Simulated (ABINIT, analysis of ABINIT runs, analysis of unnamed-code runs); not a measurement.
## Reproducing a measured local vibrational mode: Ga-H pair in Si (ABINIT)

Aim: the local vibrational mode of the Ga-H pair in Si, to be set beside the measurement. Set-up: PBE, JTH 2.0 PBE, cutoffs x 0.3, 32-site cell, PBE lattice, k: the single point 1/4 1/4 1/4. The model is a cell of 32 host atoms with Ga put on another atom's site and H put in between. The frequencies come from force constants among the defect atom and its neighbours, with the masses of the isotopes named.

What was measured. Si-H stretch, 1H: 2171 cm⁻¹, by IR absorption (quoted in “Local vibrational modes of impurities in silicon”, 2008, M.D. McCluskey, quoting earlier work (1987)). The runs below try to reproduce this.

Calculated with ABINIT 10.8.3; ABINIT plane-wave DFT, PBE, JTH 2.0 PBE potentials; relaxation of all atoms of a defect supercell.

**1. The starting structure**

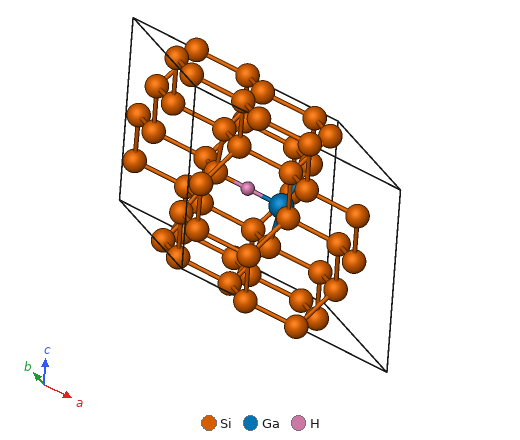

Start, viewed slightly off an axis; silicon orange, gallium blue, hydrogen pink. Some periodic images of atoms are drawn too.

The cell holds 33 atoms: 31 Si, 1 Ga and 1 H. Cell: a = 9.518 Å, b = 9.518 Å, c = 9.518 Å, α = 109.5°, β = 109.5°, γ = 109.5°. It derives from Si (space group Fd-3m). Nearest the centre at fractional (0.441, 0.500, 0.500): H33 at 0.57 Å, Ga11 at 1.00 Å, Si23 at 2.06 Å, Si32 at 2.60 Å, Si26 at 2.62 Å, Si27 at 2.63 Å, Si8 at 3.43 Å, Si7 at 3.44 Å.

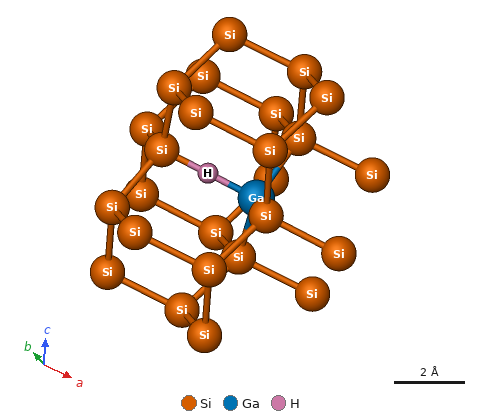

The atoms within 5 Å of the centre.

The host's primitive cell comes from a first run (ABINIT plane-wave DFT, PBE, JTH 2.0 PBE potentials; relaxation of cell and atoms of a defect-free cell): vectors of 3.886, 3.886 and 3.886 Å. That is 20.74 Å³ an atom, 3.6 % over the diffraction cell's volume. The supercell is built on it.

**2. Relaxation, charge 0**

Every later number rests on the structure around the defect, so the atoms are relaxed at the host's lattice first.

File run.abi:

```
# Ga-H pair in Si
acell 3*1.0 Angstrom
rprim
    -5.495323348    5.495323348    5.495323348
     5.495323348   -5.495323348    5.495323348
     5.495323348    5.495323348   -5.495323348
natom 33
ntypat 3
znucl 14 31 1
typat 1 1 1 1 1 1 1 1 1 1 2 1 1 1 1 1 1 1 1 1 1 1 1 1 1 1 1 1 1 1 1 1 3
xred
     0.001457717   -0.001062965    0.499751190
    -0.001846716    0.247545737    0.248324717
     0.002421251    0.501081615    0.001869135
    -0.002158074    0.749893778    0.749930179
     0.250565029   -0.001757456    0.248893095
     0.250748922    0.248777913    0.001174776
     0.251957579    0.502423438    0.751533518
     0.252307350    0.750415760    0.500289674
     0.499108149   -0.002084331    0.000232212
     0.499133953    0.247492199    0.749173368
     0.545983106    0.500923137    0.498823365
     0.501113877    0.750327033    0.248598525
     0.748079293   -0.002067375    0.747739791
     0.748046211    0.247627863    0.498932130
     0.751948040    0.500349876    0.252006553
     0.751760006    0.751687164    0.002479853
    -0.001448317   -0.001813556    0.247512037
    -0.000438149    0.251742394    0.001366071
     0.001507610    0.502528912    0.751030758
    -0.000587046    0.751851677    0.500729611
     0.250780454   -0.001621969   -0.000920893
     0.248098546    0.249809349    0.750523837
     0.226113638    0.501636765    0.502031184
     0.249195951    0.750544207    0.251698981
     0.500842341    0.000736674    0.748563251
     0.502468995    0.251125501    0.501781860
     0.502244191    0.501641608    0.250390989
     0.498045398    0.749865981    0.000415606
     0.747666764   -0.002050865    0.498237176
     0.751558441    0.252385486    0.250605666
     0.751259519    0.499379756   -0.001190023
     0.747752491    0.748508623    0.747790606
     0.382393749    0.501870000    0.500987475
pseudos "Si.xml, Ga.xml, H.xml"
ecut 6.9
pawecutdg 40.0
kptopt 0
nkpt 1
kpt 0.25 0.25 0.25
nsym 1
chkprim 0
maxnsym 12000
nband 80
occopt 3
tsmear 0.01 eV
nstep 100
diemac 4.0
tolrff 0.02
ionmov 22
ntime 70
tolmxf 1.9e-04
paral_kgb 1
npband 4
npfft 1
np_spkpt 1
bandpp 20
wfoptalg 114
iomode 3
prtwf 0
prteig 0
prtebands 0
prtden 0
```

The run is started by

```console
$ OMP_NUM_THREADS=1 mpirun -n 4 abinit run.abi > run.log
```

Numbers of over 12 decimals in the logs are rounded to 6 here.

The log of the run:

```text
Symmetries : space group P1 (#  1); Bravais aP (primitive triclinic)
================================================================================
 Values of the parameters that define the memory need of the present run
     intxc =       0    ionmov =      22      iscf =      17    lmnmax =      18
     lnmax =       6     mgfft =      45  mpssoang =       3    mqgrid =    4182
     natom =      33  nloc_mem =       2    nspden =       1   nspinor =       1
    nsppol =       1      nsym =       1    n1xccc =       1    ntypat =       3
    occopt =       3   xclevel =       2
-    mband =          80        mffmem =           1         mkmem =           1
       mpw =         973          nfft =       91125          nkpt =           1
Pmy_natom=         9
 PAW method is used; the additional fine FFT grid is defined by:
   mgfftf=       108    nfftf =   1259712
================================================================================
  Rough estimation (10% accuracy) of disk space for files :
_ WF disk file :      1.190 Mbytes ; DEN or POT disk file :      9.613 Mbytes.
================================================================================

--------------------------------------------------------------------------------
------------- Echo of variables that govern the present computation ------------
--------------------------------------------------------------------------------
-
- outvars: echo of selected default values
-   iomode0 =  0 , fftalg0 =312 , wfoptalg0 = 10
-
- outvars: echo of global parameters not present in the input file
-  max_nthreads =    1
-
 -outvars: echo values of preprocessed input variables --------
-          iomode           3
            acell      1.8897261259E+00  1.8897261259E+00  1.8897261259E+00 Bohr
              amu      2.80855000E+01  6.97230000E+01  1.00794000E+00
           bandpp          20
          chkprim           0
     densfor_pred           6
           diemac      4.00000000E+00
             ecut      6.90000000E+00 Hartree
-          fftalg         312
           ionmov          22
              ixc     -101130
              kpt      2.50000000E-01  2.50000000E-01  2.50000000E-01
           kptopt           0
          maxnsym    ***
            natom          33
            nband          80
            ngfft          45      45      45
          ngfftdg         108     108     108
             nkpt           1
-          npband           4
            nstep         100
             nsym           1
            ntime          70
           ntypat           3
              occ      2.000000  2.000000  2.000000  2.000000  2.000000  2.000000
                       2.000000  2.000000  2.000000  2.000000  2.000000  2.000000
                       2.000000  2.000000  2.000000  2.000000  2.000000  2.000000
                       2.000000  2.000000  2.000000  2.000000  2.000000  2.000000
                       2.000000  2.000000  2.000000  2.000000  2.000000  2.000000
                       2.000000  2.000000  2.000000  2.000000  2.000000  2.000000
                       2.000000  2.000000  2.000000  2.000000  2.000000  2.000000
                       2.000000  2.000000  2.000000  2.000000  2.000000  2.000000
                       2.000000  2.000000  2.000000  2.000000  2.000000  2.000000
                       2.000000  2.000000  2.000000  2.000000  2.000000  2.000000
                       2.000000  2.000000  2.000000  2.000000  2.000000  2.000000
                       2.000000  2.000000  2.000000  0.000000  0.000000  0.000000
                       0.000000  0.000000  0.000000  0.000000  0.000000  0.000000
                       0.000000  0.000000
           occopt           3
        optforces           1
        paral_kgb           1
        pawecutdg      4.00000000E+01 Hartree
           prtden           0
        prtebands           0
           prteig           0
            prtwf           0
            rprim     -5.4953233480E+00  5.4953233480E+00  5.4953233480E+00
                       5.4953233480E+00 -5.4953233480E+00  5.4953233480E+00
                       5.4953233480E+00  5.4953233480E+00 -5.4953233480E+00
          spgroup           1
           tolmxf      1.90000000E-04
           tolrff      2.00000000E-02
           tsmear      3.67493222E-04 Hartree
            typat      1  1  1  1  1  1  1  1  1  1  2  1  1  1  1  1  1  1  1  1
                       1  1  1  1  1  1  1  1  1  1  1  1  3
           useylm           1
         wfoptalg         114
           xangst      2.7324424200E+00  2.7601463452E+00 -2.7441250927E+00
                       2.7351167850E+00 -5.8675545703E-03 -1.4429048534E-02
                       2.7505714422E+00 -2.7300284398E+00  2.7566395541E+00
                       8.2538769232E+00 -1.1659279174E-02 -1.2059349704E-02
                      -1.8845606936E-02  2.7543416792E+00 -4.6997104337E-04
                      -4.3755577953E-03  1.7287105758E-02  2.7386057053E+00
                       5.5063105711E+00  2.7535288054E+00  1.5647927738E-02
                       5.4865203016E+00  1.1986750987E-02  2.7610341917E+00
                      -2.7529386572E+00  2.7554908172E+00  2.7300305115E+00
                       2.7340970948E+00  5.4998027070E+00 -1.3997775557E-02
                       2.4935765845E+00  2.9888147839E+00  3.0118926361E+00
                       2.7356361535E+00 -3.3775960847E-03  5.5109431727E+00
                      -1.3226567374E-02  8.2313704308E+00 -9.4952208393E-03
                      -8.1672484756E-03  5.4917540146E+00  2.7297576028E+00
                       2.2442296068E-03  2.7674707595E+00  5.4969244819E+00
[...]
xcart      5.1635678285E+00  5.2159206599E+00 -5.1856448805E+00
[...]
xred      1.4577170000E-03 -1.0629650000E-03  4.9975119000E-01
[...]
znucl       14.00000   31.00000    1.00000

================================================================================

 chkinp: Checking input parameters for consistency.

================================================================================
== DATASET  1 ==================================================================

iteration_state: {dtset: 1, }
dimensions: {natom: 33, nkpt: 1, mband: 80, nsppol: 1, nspinor: 1, nspden: 1, mpw: 973, }
cutoff_energies: {ecut:   6.9, pawecutdg:  40.0, }
electrons: {nelect:   1.38000000E+02, charge:   0.00000000E+00, occopt:   3.00000000E+00, tsmear:   3.67493222E-04, }
meta: {optdriver: 0, ionmov: 22, optcell: 0, iscf: 17, paral_kgb: 1, }

[...]
cartesian forces (eV/Angstrom) at end:
[...]
frms,max,avg= 2.4621507E-03 7.3784935E-03   2.290E-05 -1.152E-05 -9.787E-06 e/A
 length scales=  1.889726125908  1.889726125908  1.889726125908 bohr
              =  1.000000000000  1.000000000000  1.000000000000 angstroms
 Fermi (or HOMO) energy (hartree) =   0.21535   Average Vxc (hartree)=  -0.34248
 Eigenvalues (hartree) for nkpt=   1  k points:
 kpt#   1, nband= 80, wtk=  1.00000, kpt=  0.2500  0.2500  0.2500 (reduced coord)
[...]
occupation numbers for kpt#   1
[...]
2.00000    2.00000    2.00000    2.00000    2.00000    2.00000    2.00000    2.00000
   2.00000    2.00000    2.00000    2.00000    2.00000    2.00000    2.00000    2.00000
   2.00000    2.00000    2.00000    2.00000    2.00000    2.00000    2.00000    2.00000
   2.00000    2.00000    2.00000    2.00000    2.00000    2.00000    2.00000    2.00000
   2.00000    2.00000    2.00000    2.00000    2.00000    2.00000    2.00000    2.00000
   2.00000    2.00000    2.00000    2.00000    2.00000    2.00000    2.00000    2.00000
   2.00000    2.00000    2.00000    2.00000    2.00000    0.00000    0.00000    0.00000
   0.00000    0.00000    0.00000    0.00000    0.00000    0.00000    0.00000    0.00000

iteration_state     : {dtset: 1, itime: 18, icycle: 1, }
comment             : Components of total free energy in Hartree
kinetic             :  5.30732816599783E+01
hartree             :  4.66523844846354E+01
xc                  : -7.62218215101648E+01
Ewald energy        : -1.59234605120660E+02
psp_core            :  5.25614038037831E+00
local_psp           : -1.28669274107853E+02
PAW spherical_terms :  5.64706193592450E+01
internal            : -2.02673274854442E+02
'-kT*entropy'       :  2.16189215067479E-15
total_energy        : -2.02673274854442E+02
total_energy_eV     : -5.51502076380208E+03

iteration_state     : {dtset: 1, itime: 18, icycle: 1, }
comment             : '"Double-counting" decomposition of free energy'
band_energy         : -4.20146443808364E+00
Ewald energy        : -1.59234605120660E+02
psp_core            :  5.25614038037831E+00
xc_dc               : -6.73962284597798E+01
PAW spherical_terms :  2.29028824443522E+01
internal            : -2.02673275193793E+02
'-kT*entropy'       :  2.16189215067479E-15
total_energy_dc     : -2.02673275193793E+02
total_energy_dc_eV  : -5.51502077303631E+03

iteration_state     : {dtset: 1, itime: 18, icycle: 1, }
comment             : 'Components of total free energy, including PAW core contributions'
Total energy        : -1.09351635616576E+04
Total energy DC     : -1.09351635619970E+04
Total energy (eV)   : -2.97560959339243E+05
Total energy DC (eV): -2.97560959348477E+05

 rms coord change=  4.3948E-03   atom, delta coord (reduced):
[...]
26       -0.000652235346     -0.012277244493     -0.001992557690
    27       -0.000288102684     -0.001933670631     -0.011483511070
    28        0.002920453031      0.001577143723     -0.000294954172
    29        0.004166787513      0.000177576260      0.001662677189
    30       -0.005717743930     -0.004229802747     -0.002312213498
    31        0.000614787678      0.000442247809     -0.000653816441
    32        0.015155341904      0.011868005322      0.012686174449
    33       -0.007436249660      0.003394315279      0.003452115069

 Cartesian components of stress tensor (hartree/bohr^3)
  sigma(1 1)=  4.09390107E-04  sigma(3 2)= -8.35379318E-06
  sigma(2 2)=  4.10156001E-04  sigma(3 1)=  9.15162057E-06
  sigma(3 3)=  4.10301962E-04  sigma(2 1)=  9.33758506E-06

-Cartesian components of stress tensor (GPa)         [Pressure= -1.2061E+01 GPa]
- sigma(1 1)=  1.20446728E+01  sigma(3 2)= -2.45777081E-01
- sigma(2 2)=  1.20672062E+01  sigma(3 1)=  2.69249973E-01
- sigma(3 3)=  1.20715005E+01  sigma(2 1)=  2.74721237E-01

== END DATASET(S) ==============================================================
================================================================================

 -outvars: echo values of variables after computation  --------
-          iomode           3
            acell      1.8897261259E+00  1.8897261259E+00  1.8897261259E+00 Bohr
              amu      2.80855000E+01  6.97230000E+01  1.00794000E+00
           bandpp          20
          chkprim           0
     densfor_pred           6
           diemac      4.00000000E+00
             ecut      6.90000000E+00 Hartree
           etotal     -2.0267327519E+02
            fcart      3.3654149359E-05 -3.5374547211E-05 -6.3782459029E-06
[...]
-          fftalg         312
           ionmov          22
              ixc     -101130
              kpt      2.50000000E-01  2.50000000E-01  2.50000000E-01
           kptopt           0
          maxnsym    ***
            natom          33
            nband          80
            ngfft          45      45      45
          ngfftdg         108     108     108
             nkpt           1
-          npband           4
            nstep         100
             nsym           1
            ntime          70
           ntypat           3
              occ      2.000000  2.000000  2.000000  2.000000  2.000000  2.000000
                       2.000000  2.000000  2.000000  2.000000  2.000000  2.000000
                       2.000000  2.000000  2.000000  2.000000  2.000000  2.000000
                       2.000000  2.000000  2.000000  2.000000  2.000000  2.000000
                       2.000000  2.000000  2.000000  2.000000  2.000000  2.000000
                       2.000000  2.000000  2.000000  2.000000  2.000000  2.000000
                       2.000000  2.000000  2.000000  2.000000  2.000000  2.000000
                       2.000000  2.000000  2.000000  2.000000  2.000000  2.000000
                       2.000000  2.000000  2.000000  2.000000  2.000000  2.000000
                       2.000000  2.000000  2.000000  2.000000  2.000000  2.000000
                       2.000000  2.000000  2.000000  2.000000  2.000000  2.000000
                       2.000000  2.000000  2.000000  0.000000  0.000000  0.000000
                       0.000000  0.000000  0.000000  0.000000  0.000000  0.000000
                       0.000000  0.000000
           occopt           3
        optforces           1
        paral_kgb           1
        pawecutdg      4.00000000E+01 Hartree
           prtden           0
        prtebands           0
           prteig           0
            prtwf           0
            rprim     -5.4953233480E+00  5.4953233480E+00  5.4953233480E+00
[...]
spgroup           1
           strten      4.0939010672E-04  4.1015600084E-04  4.1030196200E-04
[...]
tolmxf      1.90000000E-04
           tolrff      2.00000000E-02
           tsmear      3.67493222E-04 Hartree
            typat      1  1  1  1  1  1  1  1  1  1  2  1  1  1  1  1  1  1  1  1
                       1  1  1  1  1  1  1  1  1  1  1  1  3
           useylm           1
         wfoptalg         114
           xangst      2.7483319025E+00  2.7452085035E+00 -2.7445176876E+00
[...]
xcart      5.1935945988E+00  5.1876922302E+00 -5.1863867772E+00
[...]
xred      6.2854895823E-05  3.4704190296E-04  4.9983777643E-01
[...]
5.0181675965E-01  2.3884825651E-01  4.9978930231E-01
                       5.0195608832E-01  4.9970793737E-01  2.3890747793E-01
                       5.0096585103E-01  7.5144312472E-01  1.2065182793E-04
                       7.5183355151E-01 -1.8732887397E-03  4.9989985319E-01
                       7.4584069707E-01  2.4815568325E-01  2.4829345250E-01
                       7.5187430668E-01  4.9982200381E-01 -1.8438394406E-03
                       7.6290783290E-01  7.6037662832E-01  7.6047678045E-01
                       3.7495749934E-01  5.0526431528E-01  5.0443959007E-01
            znucl       14.00000   31.00000    1.00000

================================================================================
[key lines of the parts left out:]
pressure_GPa:  -1.2061E+01
```

The job ended after 9.1 min (4 MPI ranks of Arm Neoverse N1, shared host; peak memory 1.7 GiB; 36 min of CPU time).

The run converged, but on settings that a careful run would not use, so its numbers are not the defect's.

(Continued in part 2 of 2.)

[Logs are printed without paths, hosts, clocks, repeated set-up lines and the standing remarks that a program may print on its own settings, such as how far it seeks lower states.]

[Hosts, paths, dates, database ids (printed as entryN), source tags and the programs' standing remarks are cut or masked in the printed files.]

[For some hosts the program warned that the k-mesh of the response run may be too coarse for force constants and the static dielectric constant; such warnings are not shown here.]
